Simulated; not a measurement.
# Relaxation around P on the Zn site in ZnO

P on the Zn site in ZnO, a crystal with space group P6₃mc: charge state −1, in a supercell of 72 atoms. The atoms were relaxed with r²SCAN.

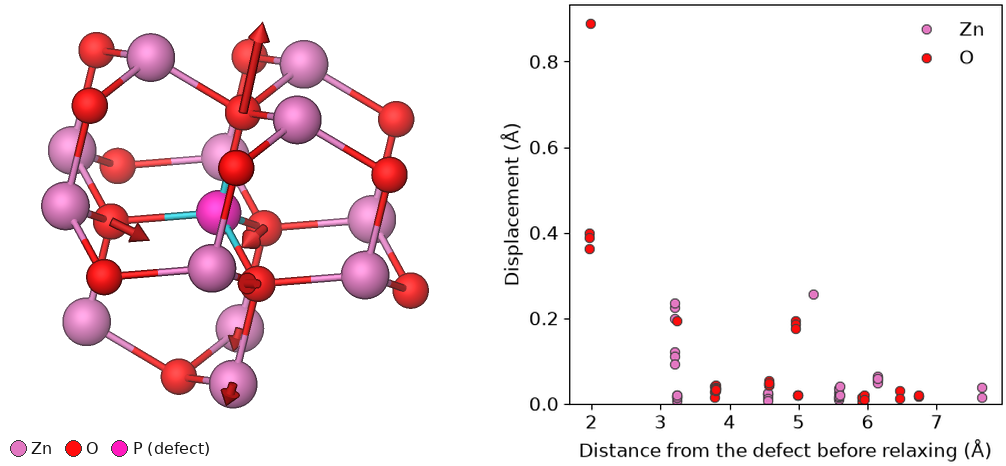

Left: the surroundings of the defect before relaxing, with arrows 2 times as long as the displacements. Right: how far each other atom moves.

The nearest neighbours of the P atom are four O. Some of them move toward it and others away: O from 1.97–1.98 Å to 1.65–2.92 Å. The largest displacement of another atom is 0.89 Å; beyond 4.9 Å, half the shortest distance between a defect and its periodic image, no atom moves by more than 0.26 Å.

Run time: 8.9 min on 4 threads of Arm Neoverse V1, shared host (relaxation of atoms, r2SCAN, Zn35PO36, 72 atoms, charge -1, k-mesh 1×1×1, cutoff 500 eV).
